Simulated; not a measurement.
# ZnInGaO₄: filled and empty states in two spectra

ZnInGaO₄ in the trigonal space group R3m, a = 3.361 Å and c = 26.140 Å. An RPBE calculation by the program (a plane-wave cutoff of 420 eV and 8 × 8 × 8 k-points); the density of states was taken on 14 × 14 × 14 k-points. Each shell's density of states is weighted with its atomic cross section and its angular factor (linearly polarised light, analyser at 30°) and broadened (Gaussian of 0.15 eV, Lorentzian of 0.1 eV growing by 0.03 eV per eV of depth). The inverse spectrum is the broadened density of empty states without matrix elements.

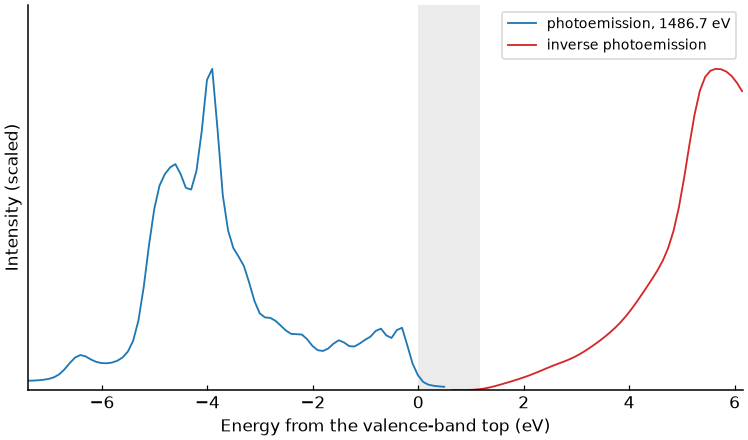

The levels leave a gap of 1.2 eV (shaded). Read at a tenth of each curve's maximum in the plot, the two spectra stand 3.1 eV apart: the photoemission edge lies 0.1 eV below the highest filled state and the inverse spectrum sets in 1.8 eV above the lowest empty state, since few states lie there. By the density of states the highest filled states are mostly O 2p (86 %). Weighted with their cross sections, the filled states in the plot are mostly Zn 3d (74 %).

With RPBE, a closed shell like Zn 3d comes out too close to the valence-band top. RPBE as a rule gives too small a gap. The run says nothing on whether this crystal structure is the stable one.

Measured cost: 83 s on 2 threads of Arm Neoverse V2, shared host (SCF, bands and DOS, RPBE, ZnInGaO4, 7 atoms, k-mesh 8×8×8, cutoff 420 eV, dense mesh 14×14×14).
